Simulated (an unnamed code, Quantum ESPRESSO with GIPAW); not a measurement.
# Second-order quadrupolar lines: ⁴³Ca in CaZnF₄

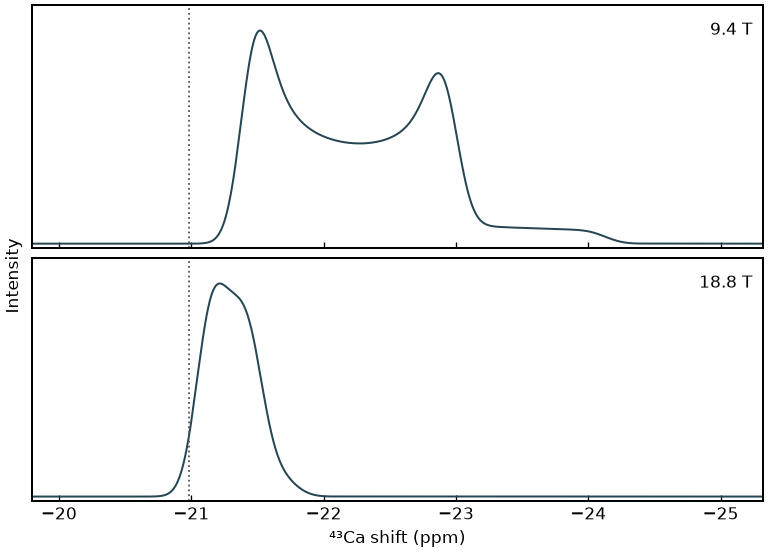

CaZnF₄, tetragonal, space group I4₁/a (No. 88). GIPAW with PBEsol, as programmed for Quantum ESPRESSO, gave the shielding tensors, after the atoms had been relaxed in the given cell. The field gradients at the nuclei come from a PBEsol calculation by the unnamed code on the same atoms. A straight line, fitted to 5 measured shifts of other solids with a scatter of 6.0 ppm, turns shielding into shift; the zero is Ca²⁺ in water. ⁴³Ca has spin 7/2. Drawn is its central transition under fast spinning, to second order in the quadrupolar coupling, with 0.25 ppm of broadening; dotted lines mark the isotropic shift.

```
site                 neighbours  atoms in the computed cell  shift (ppm)  C_Q (MHz)     η
  Ca  eight F at 2.35 to 2.38 Å                           2        −21.0       0.60  0.00
```

The steps and horns of the line aren't separate sites; they belong to crystallites turned differently against the field. The second-order effect pulls the line to the right of its isotropic position, the centre of gravity of Ca by 1.3 ppm at 9.4 T and by 0.3 ppm at 18.8 T. In ppm it falls with the square of the field, so the width shrinks by the same factor, 4.0.

Measured cost of this study's runs, whether or not they are used above (PBEsol, CaZnF4, 12 atoms), on shared hosts:

| program | run | k-mesh | cutoff | hardware | wall time |
| --- | --- | --- | --- | --- | --- |
| unnamed code | SCF and fields at the nuclei | 5×5×5 | 420 eV | 4 threads of Arm Neoverse V2 | 3.5 s |

Each time is that of one step. Some steps read the files of earlier runs, which need not all be listed here.

[This study's Quantum ESPRESSO runs used a patched development version (8.0dev).]
